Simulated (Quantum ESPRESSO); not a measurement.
# Atoms in CsCaF₃

CsCaF₃ (space group Pm3̄m, No. 221), a = 4.405 Å. This is the relaxed structure, by LDA in Quantum ESPRESSO.

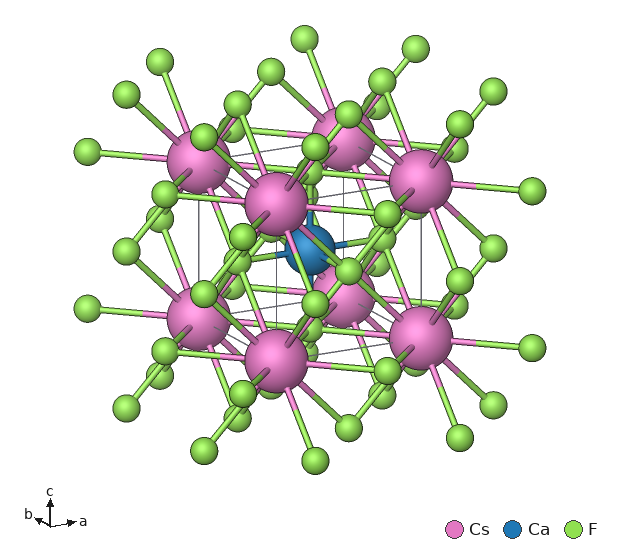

The frame is the conventional cell. Atoms beyond the cell are drawn where they complete the neighbours of those inside.

**How many F atoms surround each Cs, and how are they arranged?** Twelve F, at the corners of a regular cuboctahedron, 3.11 Å away.

**How many F atoms surround each Ca, and how are they arranged?** Six F, at the corners of a regular octahedron, 2.20 Å away.

Measured cost: 29 s on 8 MPI ranks of Arm Neoverse V2, shared host (Quantum ESPRESSO's pw.x, cell relaxation, LDA, CsCaF3, 5 atoms, k-mesh 6×6×6, cutoff 612.3 eV).

[This study's Quantum ESPRESSO runs used version 7.5.]
